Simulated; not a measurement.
# CH7NSi2: one molecule under many settings

Aim: run CH7NSi2 under a spread of inputs, and see what each costs and gives.

The runs use an electronic-structure code, Gaussian basis; the settings change from run to run.

### 1 The geometry

The geometry comes from an earlier relaxation with PBE0-D4 in a triple-zeta def2 set; it is a stationary point, not always the lowest conformer.

SMILES `C1[SiH2]N[SiH2]1`, 11 atoms, charge 0, spin multiplicity 1.

Atoms are counted from 1 here; the program's logs count them from 0.

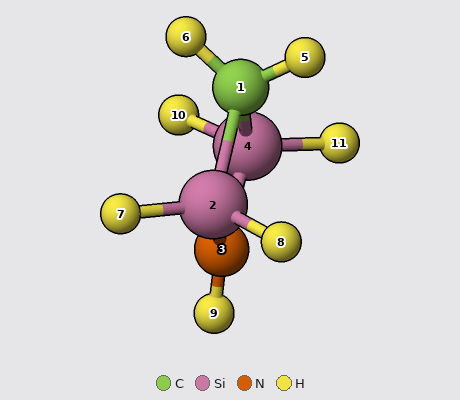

The geometry (carbon green, silicon pink, nitrogen orange, hydrogen yellow); atoms are numbered from 1 in the order of the file.

As a file:

```xyz
11

C    -1.0861   -0.0979   -0.5069
Si   -0.3464   -0.2977    1.2156
N     1.2093    0.0972    0.5626
Si    0.6659    0.3136   -1.0685
H    -1.8062    0.7141   -0.6087
H    -1.5074   -1.0067   -0.9368
H    -0.4474   -1.6652    1.8001
H    -0.8509    0.6571    2.2431
H     2.1168    0.1737    0.9852
H     1.2605   -0.6339   -2.0537
H     0.8573    1.6886   -1.6114
```

### 2 B2PLYP/def2-SVP

Set apart from the defaults: a point charge of 0.50 e beside it.

File in.yaml:

```yaml
crystal:
  periodic: [false, false, false]
  atoms:
    - {symbol: C, position_ang: [-1.086057, -0.097894, -0.506884]}
    - {symbol: Si, position_ang: [-0.346369, -0.297650, 1.215571]}
    - {symbol: N, position_ang: [1.209324, 0.097159, 0.562566]}
    - {symbol: Si, position_ang: [0.665858, 0.313564, -1.068473]}
    - {symbol: H, position_ang: [-1.806161, 0.714078, -0.608721]}
    - {symbol: H, position_ang: [-1.507417, -1.006657, -0.936815]}
    - {symbol: H, position_ang: [-0.447354, -1.665212, 1.800074]}
    - {symbol: H, position_ang: [-0.850944, 0.657133, 2.243132]}
    - {symbol: H, position_ang: [2.116815, 0.173730, 0.985214]}
    - {symbol: H, position_ang: [1.260540, -0.633945, -2.053690]}
    - {symbol: H, position_ang: [0.857266, 1.688594, -1.611372]}
basis:
  gaussian: {orbitals: def2-SVP, point_charges: [{charge: 0.50, position_ang: [5.580, 0.576, 0.069]}]}
hamiltonian: {xc: {name: B2PLYP}}
```

Started as:

```sh
> dft run in.yaml --threads 2 --pin off --events-out ev --progress --plain --max-ram 4352MiB
```

What it wrote:

```text
Functional definition: B2PLYP
  name "B2PLYP"
  cite "Grimme, J. Chem. Phys. 124, 034108 (2006) doi:10.1063/1.2148954"
  cite "Becke, Phys. Rev. A 38, 3098 (1988) doi:10.1103/PhysRevA.38.3098"
  cite "Lee, Yang & Parr, Phys. Rev. B 37, 785 (1988) doi:10.1103/PhysRevB.37.785"
  parameter a = 0.53
  parameter c = 0.27
  exchange = (1 - a)*b88_x + a*exact_x
  correlation = (1 - c)*lyp_c + c*(mp2_os + mp2_ss)
985 factors; integrals over basis functions are off by at most 1.2e-3 eV
mean field evaluation 1: about -18370.1087 eV, gradient 5.1e1 eV
mean field evaluation 2: about -18370.2609 eV, gradient 5.1e1 eV
mean field evaluation 4: about -18375.8705 eV, gradient 4.4e0 eV
mean field evaluation 8: about -18375.9225 eV, gradient 2.2e-1 eV
mean field evaluation 16: about -18375.9226 eV, gradient 2.1e-5 eV
mean field -18375.92260895 eV, -675.3027002310 hartree, gradient 2.9e-6 eV, S^2 0.000000; 0 other end points of the search recorded, 0 dependent functions left out
12 core orbitals not correlated: weight in the atoms' cores, before any rotation towards them, 1.000 or more for the frozen orbitals, at most 0.000 for the correlated occupied ones
reference -18375.92278984 eV, -675.3027068789 hartree; 12, 12 occupied and 75, 75 virtual orbitals, 985 factors
second order -16.80310064 eV of doubles, -0.00000000 eV of singles
Total energy: -18380.45962702 eV, -675.4694325698 hartree
```

It took 2.7 s on 2 threads of Arm Neoverse V2, shared host.

### 3 revPBE/aug-cc-pVDZ

This run has a grid of angular degree 11, D4 dispersion.

Edit in.yaml of step 2 so:

```diff
@@ -15,3 +15,4 @@
 basis:
-  gaussian: {orbitals: def2-SVP, point_charges: [{charge: 0.50, position_ang: [5.580, 0.576, 0.069]}]}
-hamiltonian: {xc: {name: B2PLYP}}
+  gaussian: {orbitals: aug-cc-pVDZ, final_grid: {core_spheres: 5, valence_spheres: 4, degree: 11}}
+hamiltonian: {xc: {name: revPBE}, dispersion: d4}
+output: {forces: true}
```

Same command.

What it wrote (excerpt; [...] marks lines left out):

```text
Functional definition: revPBE
  name "revPBE"
  cite "Zhang & Yang, Phys. Rev. Lett. 80, 890 (1998) doi:10.1103/PhysRevLett.80.890"
  cite "Perdew, Burke & Ernzerhof, Phys. Rev. Lett. 77, 3865 (1996) doi:10.1103/PhysRevLett.77.3865"
[...]
1576 factors; their error is unknown
[...]
mean field -18393.22673860 eV, -675.9386152666 hartree, gradient 5.2e-5 eV, S^2 0.000000; 0 other end points of the search recorded, 0 dependent functions left out
[...]
reference -18393.22692426 eV, -675.9386220895 hartree; 24, 24 occupied and 139, 139 virtual orbitals, 1576 factors
Total energy: -18394.00708571 eV, -675.9672924939 hartree
Atom 0 at    -1.086057    -0.097894    -0.506884 Å, force    -0.653185    -0.053990    -0.303903 eV/Å
Atom 1 at    -0.346369    -0.297650     1.215571 Å, force    -0.753832    -0.264244     0.692680 eV/Å
Atom 2 at     1.209324     0.097159     0.562566 Å, force     0.972516     0.082572     0.452982 eV/Å
Atom 3 at     0.665858     0.313564    -1.068473 Å, force     0.013306     0.198922    -1.038339 eV/Å
Atom 4 at    -1.806161     0.714078    -0.608721 Å, force    -0.134490     0.395249     0.046150 eV/Å
Atom 5 at    -1.507417    -1.006657    -0.936815 Å, force     0.005423    -0.405986    -0.106219 eV/Å
Atom 6 at    -0.447354    -1.665212     1.800074 Å, force    -0.020759    -0.391981     0.139782 eV/Å
Atom 7 at    -0.850944     0.657133     2.243132 Å, force    -0.138563     0.286530     0.268594 eV/Å
Atom 8 at     2.116815     0.173730     0.985214 Å, force     0.514381     0.044249     0.239877 eV/Å
Atom 9 at     1.260540    -0.633945    -2.053690 Å, force     0.156677    -0.284807    -0.260643 eV/Å
Atom 10 at     0.857266     1.688594    -1.611372 Å, force     0.038524     0.393485    -0.130960 eV/Å
Dipole moment:     0.058622     0.004971     0.027308 e Å
```

Wall time 2.1 s (2 threads of Arm Neoverse V2, shared host).

Largest force 1.076 eV/Å, dipole 0.31 D.

### 4 PBE-QIDH/6-31G

Edit in.yaml of step 3 so:

```diff
@@ -15,4 +15,4 @@
 basis:
-  gaussian: {orbitals: aug-cc-pVDZ, final_grid: {core_spheres: 5, valence_spheres: 4, degree: 11}}
-hamiltonian: {xc: {name: revPBE}, dispersion: d4}
+  gaussian: {orbitals: 6-31G}
+hamiltonian: {xc: {name: PBE-QIDH}}
 output: {forces: true}
```

The command is unchanged.

What it wrote (excerpt; [...] marks lines left out):

```text
Functional definition: PBE-QIDH
  name "PBE-QIDH"
  cite "Brémond, Sancho-García, Pérez-Jiménez & Adamo, J. Chem. Phys. 141, 031101 (2014) doi:10.1063/1.4890314"
  cite "Perdew, Burke & Ernzerhof, Phys. Rev. Lett. 77, 3865 (1996) doi:10.1103/PhysRevLett.77.3865"
[...]
763 factors; integrals over basis functions are off by at most 1.9e-4 eV
[...]
mean field -18371.82326266 eV, -675.1520520337 hartree, gradient 1.5e-6 eV, S^2 0.000000; 0 other end points of the search recorded, 0 dependent functions left out
12 core orbitals not correlated: weight in the atoms' cores, before any rotation towards them, 1.000 or more for the frozen orbitals, at most 0.000 for the correlated occupied ones
reference -18371.82327362 eV, -675.1520524366 hartree; 12, 12 occupied and 34, 34 virtual orbitals, 763 factors
second order -9.48692147 eV of doubles, -0.00000000 eV of singles
[...]
Atom 1 at    -0.346369    -0.297650     1.215571 Å, force    -1.168120    -0.550811     1.819693 eV/Å
Atom 2 at     1.209324     0.097159     0.562566 Å, force     1.569165     0.132763     0.730814 eV/Å
Atom 3 at     0.665858     0.313564    -1.068473 Å, force     0.568743     0.497920    -2.099472 eV/Å
Atom 4 at    -1.806161     0.714078    -0.608721 Å, force     0.019413    -0.061196    -0.007801 eV/Å
Atom 5 at    -1.507417    -1.006657    -0.936815 Å, force    -0.001163     0.062932     0.016358 eV/Å
Atom 6 at    -0.447354    -1.665212     1.800074 Å, force    -0.065634    -0.237371     0.101403 eV/Å
Atom 7 at    -0.850944     0.657133     2.243132 Å, force    -0.132985     0.150196     0.174681 eV/Å
Atom 8 at     2.116815     0.173730     0.985214 Å, force    -0.168441    -0.013493    -0.078168 eV/Å
Atom 9 at     1.260540    -0.633945    -2.053690 Å, force     0.069955    -0.155465    -0.204599 eV/Å
Atom 10 at     0.857266     1.688594    -1.611372 Å, force     0.002232     0.231866    -0.130390 eV/Å
Dipole moment:     0.000526    -0.000038     0.000220 e Å
```

Wall time 3.5 s (2 threads of Arm Neoverse V2, shared host).

Largest force 2.231 eV/Å, dipole 0.00 D.

### 5 B2PLYP/aug-pcseg-2

This run has density fitting with cc-pVTZ-jkfit.

Edit in.yaml of step 4 so:

```diff
@@ -15,4 +15,4 @@
 basis:
-  gaussian: {orbitals: 6-31G}
-hamiltonian: {xc: {name: PBE-QIDH}}
+  gaussian: {orbitals: aug-pcseg-2, fitting: {mean_field: cc-pVTZ-jkfit}}
+hamiltonian: {xc: {name: B2PLYP}}
 output: {forces: true}
```

Same command.

What it wrote (excerpt; [...] marks lines left out):

```text
Functional definition: B2PLYP
  name "B2PLYP"
  cite "Grimme, J. Chem. Phys. 124, 034108 (2006) doi:10.1063/1.2148954"
  cite "Becke, Phys. Rev. A 38, 3098 (1988) doi:10.1103/PhysRevA.38.3098"
  cite "Lee, Yang & Parr, Phys. Rev. B 37, 785 (1988) doi:10.1103/PhysRevB.37.785"
[...]
610 factors; integrals over basis functions are off by at most 8.2e-1 eV
[...]
mean field -18385.00100000 eV, -675.6363249488 hartree, gradient 9.5e-6 eV, S^2 0.000000; 0 other end points of the search recorded, 0 dependent functions left out
12 core orbitals not correlated: weight in the atoms' cores, before any rotation towards them, 1.000 or more for the frozen orbitals, at most 0.000 for the correlated occupied ones
reference -18385.00122410 eV, -675.6363331842 hartree; 12, 12 occupied and 329, 329 virtual orbitals, 610 factors
second order -20.73572075 eV of doubles, -0.00000000 eV of singles
[...]
Atom 1 at    -0.346369    -0.297650     1.215571 Å, force    -0.199903    -0.107717     0.375962 eV/Å
Atom 2 at     1.209324     0.097159     0.562566 Å, force     0.119860     0.010343     0.055793 eV/Å
Atom 3 at     0.665858     0.313564    -1.068473 Å, force     0.144977     0.100478    -0.402243 eV/Å
Atom 4 at    -1.806161     0.714078    -0.608721 Å, force     0.061905    -0.088172     0.003817 eV/Å
Atom 5 at    -1.507417    -1.006657    -0.936815 Å, force     0.030717     0.096221     0.039388 eV/Å
Atom 6 at    -0.447354    -1.665212     1.800074 Å, force     0.013142     0.144390    -0.058012 eV/Å
Atom 7 at    -0.850944     0.657133     2.243132 Å, force     0.055852    -0.101106    -0.105472 eV/Å
Atom 8 at     2.116815     0.173730     0.985214 Å, force    -0.016826    -0.000991    -0.007655 eV/Å
Atom 9 at     1.260540    -0.633945    -2.053690 Å, force    -0.058514     0.101156     0.103622 eV/Å
Atom 10 at     0.857266     1.688594    -1.611372 Å, force    -0.016252    -0.144620     0.057266 eV/Å
Dipole moment:     0.067214     0.005701     0.031310 e Å
```

Wall time 34 s (2 threads of Arm Neoverse V2, shared host); peak memory 0.94 GiB.

Largest force 0.439 eV/Å, dipole 0.36 D.

### 6 BHLYP/def2-TZVPD

Set apart from the defaults: D3(BJ) dispersion.

Edit in.yaml of step 5 so:

```diff
@@ -15,4 +15,4 @@
 basis:
-  gaussian: {orbitals: aug-pcseg-2, fitting: {mean_field: cc-pVTZ-jkfit}}
-hamiltonian: {xc: {name: B2PLYP}}
+  gaussian: {orbitals: def2-TZVPD}
+hamiltonian: {xc: {name: BHLYP}, dispersion: d3bj}
 output: {forces: true}
```

Launched as before.

What it wrote (excerpt; [...] marks lines left out):

```text
Functional definition: BHLYP
  name "BHLYP"
  cite "Becke, J. Chem. Phys. 98, 1372 (1993) doi:10.1063/1.464304"
  cite "Becke, Phys. Rev. A 38, 3098 (1988) doi:10.1103/PhysRevA.38.3098"
  cite "Lee, Yang & Parr, Phys. Rev. B 37, 785 (1988) doi:10.1103/PhysRevB.37.785"
[...]
1405 factors; their error is unknown
[...]
mean field -18397.71012178 eV, -676.1033765594 hartree, gradient 4.5e-5 eV, S^2 0.000000; 0 other end points of the search recorded, 0 dependent functions left out
[...]
reference -18397.71032705 eV, -676.1033841033 hartree; 24, 24 occupied and 199, 199 virtual orbitals, 1405 factors
Total energy: -18398.10811892 eV, -676.1180026848 hartree
Atom 0 at    -1.086057    -0.097894    -0.506884 Å, force    -0.098880    -0.006811    -0.045628 eV/Å
Atom 1 at    -0.346369    -0.297650     1.215571 Å, force     0.024413    -0.032821     0.187144 eV/Å
Atom 2 at     1.209324     0.097159     0.562566 Å, force    -0.015402    -0.001326    -0.007285 eV/Å
Atom 3 at     0.665858     0.313564    -1.068473 Å, force     0.153809     0.045257    -0.104834 eV/Å
Atom 4 at    -1.806161     0.714078    -0.608721 Å, force     0.188515    -0.223470     0.023719 eV/Å
Atom 5 at    -1.507417    -1.006657    -0.936815 Å, force     0.107371     0.248749     0.114178 eV/Å
Atom 6 at    -0.447354    -1.665212     1.800074 Å, force     0.027169     0.251201    -0.109021 eV/Å
Atom 7 at    -0.850944     0.657133     2.243132 Å, force     0.100716    -0.171755    -0.190370 eV/Å
Atom 8 at     2.116815     0.173730     0.985214 Å, force    -0.351828    -0.029261    -0.163675 eV/Å
Atom 9 at     1.260540    -0.633945    -2.053690 Å, force    -0.104468     0.171750     0.187956 eV/Å
Atom 10 at     0.857266     1.688594    -1.611372 Å, force    -0.031415    -0.251514     0.107817 eV/Å
Dipole moment:     0.065482     0.005557     0.030504 e Å
```

It took 8.5 s on 2 threads of Arm Neoverse V2, shared host; peak memory 0.63 GiB.

Largest force 0.389 eV/Å, dipole 0.35 D.

(Part 1 of 2 ends here.)
